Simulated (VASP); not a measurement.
# Bands of PbS along high-symmetry lines, by element

Galena (PbS) (space group Fm3̄m, No. 225), with a = 6.004 Å. Computed with PBE in VASP (6 × 6 × 6 k-points). The size of the dots shows how much of each state lies on each element, as shares of the weight projected on atoms.

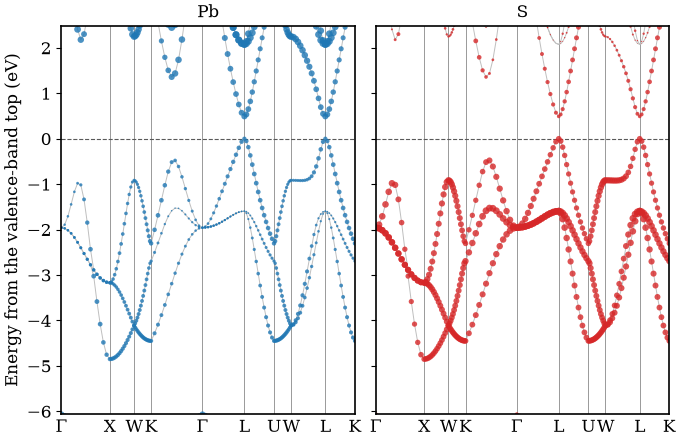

At the valence-band top, at L, 63 % of the weight lies on S and 37 % on Pb. At the conduction-band bottom, at L, 73 % of the weight lies on Pb and 27 % on S. Both band edges lie at L on this path. The smallest gap on the path, 0.49 eV, is a vertical one to within 0.01 eV. No spin–orbit coupling is included, which for Pb changes the bands noticeably.

Measured cost: 21 s on 2 MPI ranks of AMD EPYC 9R45 (Zen 5), shared host (VASP, SCF and bands, PBE, PbS, 2 atoms, k-mesh 6×6×6, cutoff 400 eV).
